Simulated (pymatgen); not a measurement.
# X-ray and neutron powder patterns of Cu₄O₃

Cu₄O₃ in the tetragonal space group P4/nmm, a = 4.048 Å and c = 9.386 Å (computed by DFT). The two patterns below are simulations from the same structure, for Cu Kα radiation (1.5418 Å) and neutrons of 1.5402 Å (without magnetic scattering). The axis Q = 4π sin θ/λ doesn’t depend on the wavelength, so lines of the same planes stand at the same place.

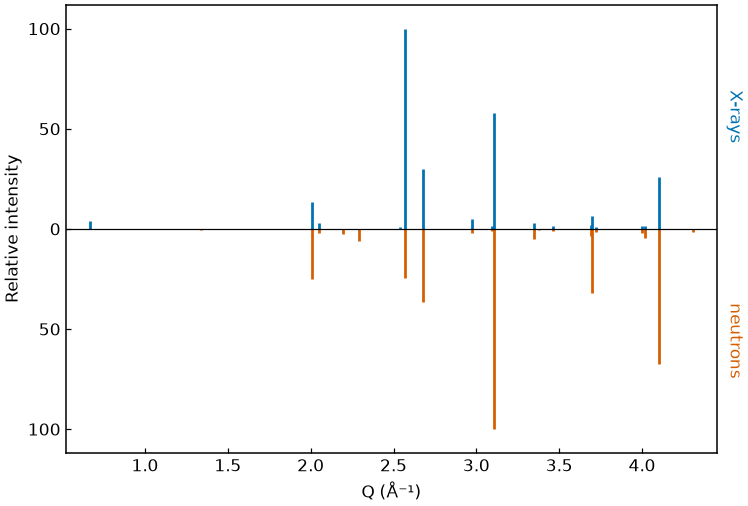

In the range that both cover, (112) (d = 2.444 Å) is the strongest line with X-rays and (200) (d = 2.024 Å) with neutrons. (200) goes from 58 % with X-rays to 100 % with neutrons. (112) goes from 100 % with X-rays to 24 % with neutrons. X-rays scatter from electrons, so Cu with 29 of them outweighs O with 8, and the atoms' scattering falls off towards high Q. Neutrons scatter from nuclei, without such a fall-off, and with scattering lengths that have nothing to do with the number of electrons: 7.7 fm for Cu and 5.8 fm for O. The X-ray pattern was computed with B factors of 0.6 to 1.0 Å², the neutron pattern with the atoms at rest. Both patterns are scaled to their strongest line in the range shown, and some weak lines are left out. The run says nothing on whether this crystal structure is the stable one.

Wall times of the underlying runs (pymatgen, Cu4O3), all on 1 thread of Intel Xeon 6975P-C (Granite Rapids), shared host:

| run | wall time |
| --- | --- |
| X-ray powder pattern | 1.3 s |
| neutron powder pattern | 1.2 s |
